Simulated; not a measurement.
# TiAl: 6 runs along one coordinate

System: TiAl (2 atoms in the cell).
Method: DFT PBE, scalar-relativistic, plane waves, PAW, PAW set soft_1, no spin polarisation.

The 6 runs differ only in the geometry, by a strain of the cell at fixed fractional positions. Against run 4, the strain is εxx = η and εyy = η. The structure derives from an entry of the Crystallography Open Database.

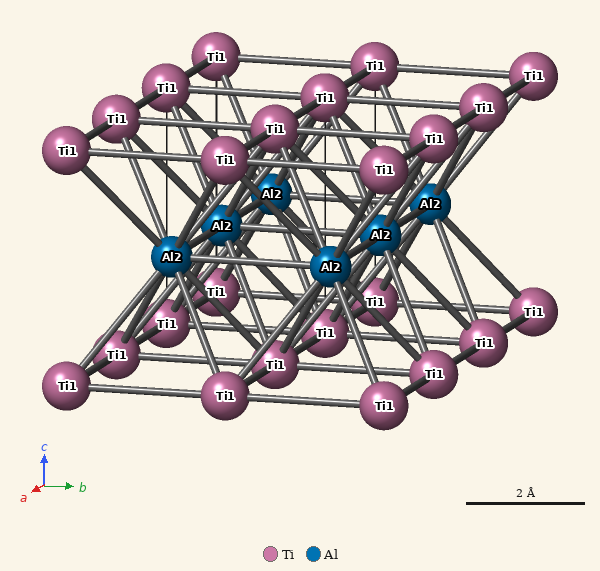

Figure 1. The structure of run 4 (ball-and-stick view of the cell of the calculation, repeated 3 × 2 × 1, seen slightly off an axis; atoms are numbered from 1 in the order of the input).

### Input of run 4
```yaml
crystal:
  lattice:
    - [2.8217852552, 0.0, 0.0]
    - [0.0, 2.8217852552, 0.0]
    - [0.0, 0.0, 4.0766621385]
  atoms:
    - { symbol: Ti, position: [0.0083898816, 0.0, 0.0] }
    - { symbol: Al, position: [0.4851158057, 0.5, 0.5] }
basis:
  ecutwfc: 520.0
kpoints:
  mp_grid: { grid: [16, 16, 12] }
hamiltonian:
  xc: pbe
  pseudopotentials: { kind: paw, paw: { folder: soft_1 } }
scf:
  occupations: { method: gaussian, width: 0.15 }
output:
  forces: true
  stress: true
  eigenvalues: true
```

Command:
```bash
dft run input.yaml --threads 1 --pin off --max-ram 2048MiB --backend cpu --events-out ev --progress --plain --runs-dir out
```

Lattice vectors (Å) and fractional positions of run 4:
```
   2.821785    0.000000    0.000000
   0.000000    2.821785    0.000000
   0.000000    0.000000    4.076662
Ti  0.008390  0.000000  0.000000
Al  0.485116  0.500000  0.500000
```

Run 3 differs from it as follows:
```diff
-    - [2.8217852552, 0.0, 0.0]
-    - [0.0, 2.8217852552, 0.0]
+    - [2.7842555113, 0.0, 0.0]
+    - [0.0, 2.7842555113, 0.0]
```

### Results, with one run withheld

```csv
run,strain parameter η (%),"free energy per atom, from the lowest run given (meV)",pressure (GPa)
1,−4.0000,46.54,10.95
2,−2.6700,20.40,6.95
3,−1.3300,?,?
4,0.0000,0.00,0.13
5,1.3300,4.13,−2.73
6,2.6700,16.80,−5.28
```

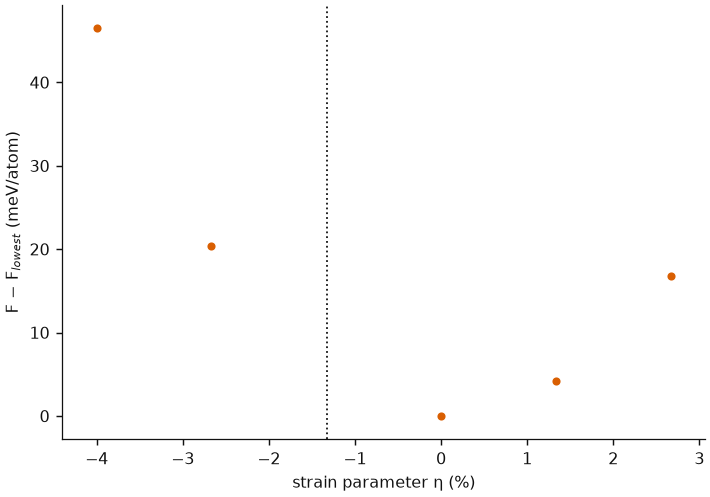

Figure 2. Free energy per atom of the runs given; the dotted line marks run 3.

What should run 3 give?

A cubic polynomial in the coordinate, fitted to the 5 runs given, misses them by under 0.01 meV per atom. With x = η + 0.5340, it reads F = 0.88523 − 3.0928 x + 2.704 x² − 0.058849 x³ (meV per atom). At run 3 it gives 5.09 meV per atom, and the run itself gives 5.10. The fit has its minimum at η = 0.0490 %.

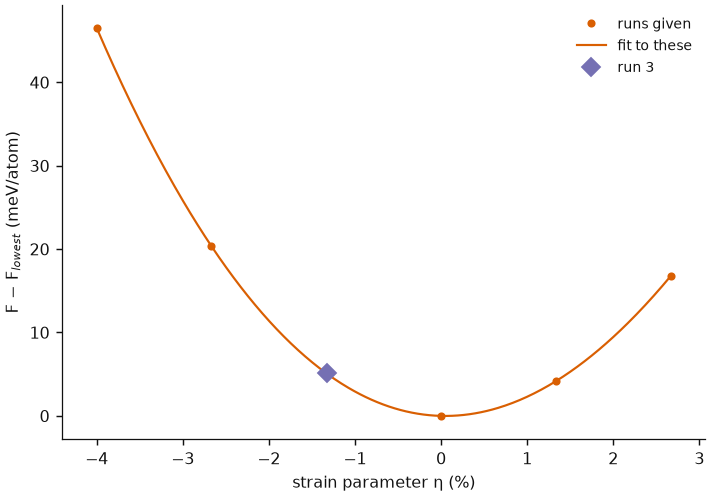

Figure 3. The fit and the withheld run.

### Output, shortened to warnings, some set-up lines, iterations and results (run 3)
```
Basis set: ecut = 520 eV, 847 PW (Γ), exchange–correlation on 48×48×64 points (8 copies of the dense FFT grid, shifted against one another)
Symmetry: 4 space group operations
k-points: 567 of 3072 (time reversal used)
Initial density: superposition of atomic densities (chi_scale 0.1, normalization cell, long waves kept (reshape's long-wave potential 0.00 eV rms))
[...]
SCF iter   1: F=—  HF=-3038.192630 eV  |F-HF|=—  |Δ(HF+E_count)|=         —  Δρ=4.27e-2  dr2=5.62e-1  ethr=3.10e-3  ⟨swp⟩=4.9  Hψ=33696  notcnv=0
SCF iter   2: F=—  HF=-3038.058453 eV  |F-HF|=—  |Δ(HF+E_count)|=   1.34e-1  Δρ=2.31e-2  dr2=2.05e-1  ethr=3.10e-3  ⟨swp⟩=2.0  Hψ=13669  notcnv=0  defer=60
SCF iter   3: F=—  HF=-3037.976777 eV  |F-HF|=—  |Δ(HF+E_count)|=   8.17e-2  Δρ=3.34e-3  dr2=5.87e-3  ethr=1.36e-3  ⟨swp⟩=2.0  Hψ=11234  notcnv=0  defer=61
SCF iter   4: F=—  HF=-3037.975232 eV  |F-HF|=—  |Δ(HF+E_count)|=   1.54e-3  Δρ=8.85e-4  dr2=2.99e-4  ethr=3.92e-5  ⟨swp⟩=2.0  Hψ=11671  notcnv=0  defer=45
SCF iter   5: F=—  HF=-3037.975159 eV  |F-HF|=—  |Δ(HF+E_count)|=   7.37e-5  Δρ=1.69e-4  dr2=8.90e-6  ethr=1.99e-6  ⟨swp⟩=2.5  Hψ=8900  notcnv=0  defer=45
SCF iter   6: F=—  HF=-3037.975156 eV  |F-HF|=—  |Δ(HF+E_count)|=   2.69e-6  Δρ=2.75e-5  dr2=1.52e-7  ethr=5.93e-8  ⟨swp⟩=2.2  Hψ=9209  notcnv=0  defer=45
SCF iter   7: F=-3037.975156 eV  HF=-3037.975156 eV  |F-HF|=6.37e-12  |Δ(HF+E_count)|=   2.63e-8  Δρ=2.65e-6  dr2=1.18e-9  ethr=6.67e-10  ⟨swp⟩=4.9  Hψ=28053  notcnv=0
SCF 1 converged in 7 iterations: F = -3037.975156 eV  dr2 = 1.18e-9
SCF converged after 7 iterations
Free energy (F): -3037.975156 eV
Harris-Foulkes:  -3037.975156 eV  (|F-HF|=6.37e-12)
Internal energy: -3037.954824 eV  (E = F + TS)
E sigma→0 (E₀):  -3037.964990 eV
Entropy (-TS):   -0.020332 eV (-10.166 meV/atom)
Fermi energy:    11.270227 eV
--- Per-component energies (eV) ---
  E_band       = -160.061102
  E_kinetic    = 305.534341
  E_local      = -1128.554657  (includes V_loc(G=0)·N_el)
  E_nonlocal   = 71.662324
  E_hartree    = 472.486122
  E_xc         = -154.723636
  E_vxc        = -175.792645  (∫ρ·V_xc dr)
  E_paw        = -1512.161039  (= ΣΔE_a)
  E_vpaw       = -177.882820  (= ΣTr[D̂ρ^β])
  E_aug_tail   = -0.000027  (compensation charges beyond the density's cutoff)
  E_ewald      = -1092.198251
  E_smearing   = -0.020332  (= −TS)
  E_closure    = -0.000000  (closes the sum)
  Σ components = -3037.975156   (vs F -3037.975156, Δ=0.00e0)
--- Forces (eV/Å), atoms counted from 1 ---
  atom   1  Ti    -0.29665608     0.00000000     0.00000000
  atom   2  Al     0.29665038     0.00000000     0.00000000
  max |Σ_I F_I| component: 5.70e-6 eV/Å
--- Stress (GPa, compression-positive) ---
        3.717159       0.000000       0.000000
        0.000000       3.792194       0.000000
        0.000000       0.000000       2.480732
  P = ⅓ Tr σ = 3.3300 GPa (33.300 kbar)
```

Cost: 6 timed runs behind this (PBE single point; inputs of 2 atoms) took 12 to 13 s of wall time each (median 13 s), on one thread of Intel Xeon 6975P-C (Granite Rapids). The hosts were shared with other jobs. The program was a development build.
